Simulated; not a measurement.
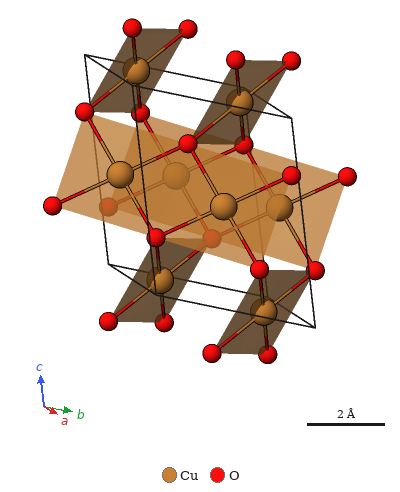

*The input geometry (polyhedral view of the reduced cell, seen slightly off an axis; polyhedra are completed across the faces of the cell). An atom can appear more than once, as a periodic image.*

# Single-point calculation, with input and output: CuO (part 1 of 3)

CuO (8 atoms in the cell), computed with DFT r2SCAN+U, scalar-relativistic, plane waves, PAW, Ueff = 1 eV on Cu atom 1 d; Ueff = 1 eV on Cu atom 2 d; Ueff = 1 eV on Cu atom 5 d; Ueff = 1 eV on Cu atom 6 d, spin-polarised.

The structure derives from an entry of the Crystallography Open Database. It belongs to a series of runs on one base structure; here: random orbitals: harmonics, high filling. Figures and captions count atoms from 1; the log counts them from 0 in places.

### Input file
```yaml
crystal:
  lattice:
    - [1.49181976, -1.71129972, 5.05786919]
    - [1.49181976, 1.71129972, 5.05786919]
    - [-1.70005972, 0.0, 10.11573838]
  atoms:
    - { symbol: Cu, position: [0.0, 0.5, 0.75], spin: 1.0 }
    - { symbol: Cu, position: [0.5, 0.0, 0.0], spin: 1.0 }
    - { symbol: O, position: [0.5816, 0.4184, 0.625] }
    - { symbol: O, position: [0.4184, 0.5816, 0.875] }
    - { symbol: Cu, position: [0.0, 0.5, 0.25], spin: -1.0 }
    - { symbol: Cu, position: [0.5, 0.0, 0.5], spin: -1.0 }
    - { symbol: O, position: [0.5816, 0.4184, 0.125] }
    - { symbol: O, position: [0.4184, 0.5816, 0.375] }
basis:
  ecutwfc: 500
  ecutrho_ratio: 4
kpoints:
  mp_grid: { grid: [7, 7, 4] }
hamiltonian:
  xc: r2scan
  hubbard:
    sites:
      - { site: 0, l: d, u_eff: 1.0, starting_ns: [{ spin: up, occupation_matrix: s0up }, { spin: down, occupation_matrix: s0down }] }
      - { site: 1, l: d, u_eff: 1.0, starting_ns: [{ spin: up, occupation_matrix: s1up }, { spin: down, occupation_matrix: s1down }] }
      - { site: 4, l: d, u_eff: 1.0, starting_ns: [{ spin: up, occupation_matrix: s4up }, { spin: down, occupation_matrix: s4down }] }
      - { site: 5, l: d, u_eff: 1.0, starting_ns: [{ spin: up, occupation_matrix: s5up }, { spin: down, occupation_matrix: s5down }] }
    occupation_matrices:
      s0up:
        matrix:
          - [0.97, 0.0, 0.0, 0.0, 0.0]
          - [0.0, 0.97, 0.0, 0.0, 0.0]
          - [0.0, 0.0, 0.97, 0.0, 0.0]
          - [0.0, 0.0, 0.0, 0.97, 0.0]
          - [0.0, 0.0, 0.0, 0.0, 0.97]
      s0down:
        matrix:
          - [0.97, 0.0, 0.0, 0.0, 0.0]
          - [0.0, 0.02, 0.0, 0.0, 0.0]
          - [0.0, 0.0, 0.97, 0.0, 0.0]
          - [0.0, 0.0, 0.0, 0.97, 0.0]
          - [0.0, 0.0, 0.0, 0.0, 0.97]
      s1up:
        matrix:
          - [0.97, 0.0, 0.0, 0.0, 0.0]
          - [0.0, 0.97, 0.0, 0.0, 0.0]
          - [0.0, 0.0, 0.97, 0.0, 0.0]
          - [0.0, 0.0, 0.0, 0.97, 0.0]
          - [0.0, 0.0, 0.0, 0.0, 0.97]
      s1down:
        matrix:
          - [0.97, 0.0, 0.0, 0.0, 0.0]
          - [0.0, 0.97, 0.0, 0.0, 0.0]
          - [0.0, 0.0, 0.97, 0.0, 0.0]
          - [0.0, 0.0, 0.0, 0.02, 0.0]
          - [0.0, 0.0, 0.0, 0.0, 0.97]
      s4up:
        matrix:
          - [0.97, 0.0, 0.0, 0.0, 0.0]
          - [0.0, 0.02, 0.0, 0.0, 0.0]
          - [0.0, 0.0, 0.97, 0.0, 0.0]
          - [0.0, 0.0, 0.0, 0.97, 0.0]
          - [0.0, 0.0, 0.0, 0.0, 0.97]
      s4down:
        matrix:
          - [0.97, 0.0, 0.0, 0.0, 0.0]
          - [0.0, 0.97, 0.0, 0.0, 0.0]
          - [0.0, 0.0, 0.97, 0.0, 0.0]
          - [0.0, 0.0, 0.0, 0.97, 0.0]
          - [0.0, 0.0, 0.0, 0.0, 0.97]
      s5up:
        matrix:
          - [0.97, 0.0, 0.0, 0.0, 0.0]
          - [0.0, 0.02, 0.0, 0.0, 0.0]
          - [0.0, 0.0, 0.97, 0.0, 0.0]
          - [0.0, 0.0, 0.0, 0.97, 0.0]
          - [0.0, 0.0, 0.0, 0.0, 0.97]
      s5down:
        matrix:
          - [0.97, 0.0, 0.0, 0.0, 0.0]
          - [0.0, 0.97, 0.0, 0.0, 0.0]
          - [0.0, 0.0, 0.97, 0.0, 0.0]
          - [0.0, 0.0, 0.0, 0.97, 0.0]
          - [0.0, 0.0, 0.0, 0.0, 0.97]
    ns_hold: until_converged
scf:
  occupations: { method: gaussian, width: 0.05 }
  lower_state_search: "off"
  max_iter: 150
output:
  forces: true
  stress: true
  eigenvalues: true
  populations: true
  hubbard:
    sites:
      - { site: 0, l: d }
      - { site: 1, l: d }
      - { site: 4, l: d }
      - { site: 5, l: d }
  write_density: true
  write_potential: true
  elf: true
  volumetric_format: npy
magnetization:
  spin_polarized: true
```

Run as:
```bash
dft run input.yaml --threads 8 --pin off --max-ram 12288MiB --backend cpu --events-out ev --progress --plain --runs-dir out
```

### The program's output
```
Warning: crystal.symmetry: narrowed to the stabiliser of the occupation matrices — unitary ops 2 → 1, anti-unitary 2 → 0; lowered by the specified shells (site 0, l: d), (site 1, l: d), (site 4, l: d), (site 5, l: d); largest admitted image defect 4.4e-16, smallest excluded 9.5e-1 — at a splitting's scale: the group the occupation matrices' own texture admits
basis.fft_grid_basis auto: the FFT boxes are laid along the combinations [[1, -1, 0], [0, 1, 0], [-1, -1, 1]] of the cell's own vectors, 3.423, 5.544 and 4.684 Å long. The dense box has 25×45×36 points. Along the cell's own vectors, as sized, it would have 45×45×75, 3.75 times as many. Of the 2 symmetry operations that the crystal satisfies within crystal.symmetry.tolerance (time reversal apart; of a slab, those that keep its plane) the dense box along the cell's own vectors carries 2, and the one as laid loses 1 of those. basis.fft_grid_basis: typed keeps the cell's own vectors: state it where this run's energies or levels are differenced outside the engine with another run's, or held beside a run that keeps those vectors. Those combinations have planes normal to reciprocal vector 3, as the cell's own vectors have. Each planar average written beside output.write_density, output.write_potential has a row for each plane of the box: 36. The volumetric files lie along those combinations, not along the cell's own vectors: a cube or XSF file states them, and fields.json those of NumPy files.
Cu: projections on atomic orbitals take those of the free atom [Ne] 3s2 3p6 3d10 4s1, of charge +0.00 (hamiltonian.pseudopotentials.projection_atoms); the dataset's partial waves leave at most 2.0e-6 of an orbital's norm unspanned inside its sphere
O: projections on atomic orbitals take those of the free atom [He] 2s2 2p4, of charge +0.00 (hamiltonian.pseudopotentials.projection_atoms); the dataset's partial waves leave at most 1.9e-8 of an orbital's norm unspanned inside its sphere
Engine: dft, aarch64-unknown-linux-gnu
Pseudopotentials: kind: paw
Pseudopotential: Cu, paw, valence charge 19, recommended cutoff 500 eV (meta_gga), Cu.paw
Pseudopotential: O, paw, valence charge 6, recommended cutoff 500 eV (meta_gga), O.paw
Functional definition: r2SCAN
  parameter k0 = 0.174
  parameter k1 = 0.065
  parameter a1 = 4.9479
  exchange = r2scan_x(k0 = k0, k1 = k1, a1 = a1)
  correlation = r2scan_c
Crystal: 8 atoms, lattice volume = 81.080 Å³
Basis set: ecut = 500 eV, 2057 PW (Γ), FFT grids on a1−a2, a2, −a1−a2+a3, exchange–correlation on 100×180×144 points (64 copies of the dense FFT grid, shifted against one another)
Bands: 63, of which v1, the nominal top of the filled ones, is band 50 counted from 1 (49 counted from 0)
Symmetry: 1 space group operations
k-points: 99 of 196 (time reversal used)
Non-local potential: Cu, projectors of the file, l = 0: 3, l = 1: 2, l = 2: 3, l = 3: 1
Non-local potential: O, projectors of the file, l = 0: 2, l = 1: 2, l = 2: 1
PAW form: soft (Blöchl's): semilocal exchange-correlation on the pseudo side does not see the compensation charge
PAW frozen core: Cu, regenerated for the run's functional (the file was generated under x = pbe(κ = 0.804, μ = 0.2195149727645171), c = pbe(β = 0.06672455060314922))
PAW frozen core: O, regenerated for the run's functional (the file was generated under x = pbe(κ = 0.804, μ = 0.2195149727645171), c = pbe(β = 0.06672455060314922))
PAW one-centre angular grid: Cu, 590 points (default); XC on 160 Gauss nodes
PAW one-centre angular grid: O, 302 points (default); XC on 160 Gauss nodes
Initial density: superposition of atomic densities (chi_scale 0.1, normalization cell, long waves kept (reshape's long-wave potential 0.00 eV rms))
Starting moments: Σ|m| = 4 μB on 4 of 8 sites
Initial wavefunctions: pseudopotential atomic-orbital guess
Functional: x = r2scan, c = r2scan; τ floored in thin density (d = 2e-4 eV/Å³)
iter 1 solved again at ethr=9.47e-4 eV; its pass at ethr=3.10e-3 eV (dr2=9.47e-1 eV) is discarded
```

The run behind this (8 atoms in its input) needed 2 min (wall time) on 8 threads of Arm Neoverse V2, with a peak memory of 1.5 GiB. The host was shared, and the program was a development build.
